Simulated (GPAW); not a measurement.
CaS (Oldhamite), treated twice.

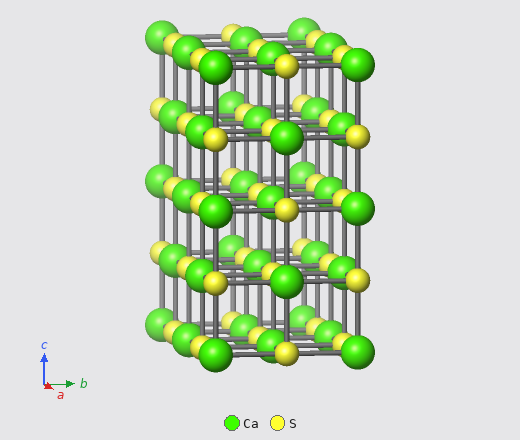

The structure (calcium green, sulfur yellow). 2×1×2 conventional cells are drawn. Some periodic images of atoms are drawn too.

The database entry behind the starting cell differs from later determinations by our own check (0.1 to 0.3 % short, probably kX units), so it need not match the best structure at ambient conditions.

It takes space group Fm-3m (No. 225, cubic). Conventional cell: a = 5.686 Å, b = 5.686 Å, c = 5.686 Å, α = 90.00°, β = 90.00°, γ = 90.00°. Ca has 6 S at 2.84 Å nearest. Nearest to S lie 6 Ca at 2.84 Å. Farther neighbours and most contacts between anions are not listed.

```xyz
2
Lattice="0.0000 2.8430 2.8430 2.8430 0.0000 2.8430 2.8430 2.8430 0.0000" Properties=species:S:1:pos:R:3 pbc="T T T"
Ca    0.0000    0.0000    0.0000
S     2.8430    2.8430    2.8430
```

The cell and positions come from the Crystallography Open Database and are kept as given unless a step says otherwise.

The first (GPAW, G0W0 on LDA, PAW, 4×4×4 mesh, 145 bands, screening to 125 eV, Godby-Needs plasmon pole) moved the gap on the mesh from 2.16 eV to 4.13 eV.

Q: What gap does the second give (GPAW, G0W0 on LDA, PAW, 4×4×4 mesh, 145 bands, screening to 125 eV, full frequency, Hilbert transform)?

4.18 eV, that is +0.05 eV from the first. These two treatments agree here; that need not hold for other pole counts or grids.

These stock PAW sets were not made for GW.

In the G0W0 run levels were corrected at 2 k points alone, so a gap called «on the mesh» is the least over those, and an edge elsewhere would be missed.

Wall times in the study that this comes from, which may hold more runs than are used here (GPAW, LDA, CaS, 2 atoms, k-mesh 4×4×4, cutoff 450 eV), all on 4 MPI ranks of Arm Neoverse V2, shared host:

| run | bands | screening cutoff | frequencies | wall time |
| --- | --- | --- | --- | --- |
| states at fixed density | 155 | – | – | 4.7 s |
| G0W0 | 145 | 125 eV | plasmon pole | 20 s |
| G0W0 | 145 | 125 eV | full frequency | 45 s |

Each time is that of one step. Some steps read the files of earlier runs, which need not all be listed here.

[Paths, hosts, dates, memory and timing lines, banners, echoed tables and standing remarks are left out of the program output.]

[Logs are printed without paths, hosts, clocks, repeated set-up lines and the standing remarks that a program may print on its own settings, such as how far it seeks lower states.]

[Runs of the session that timed out or met a known fault of the program may be left out.]

[Hosts, paths, dates, database ids (printed as entryN), source tags and the programs' standing remarks are cut or masked in the printed files.]
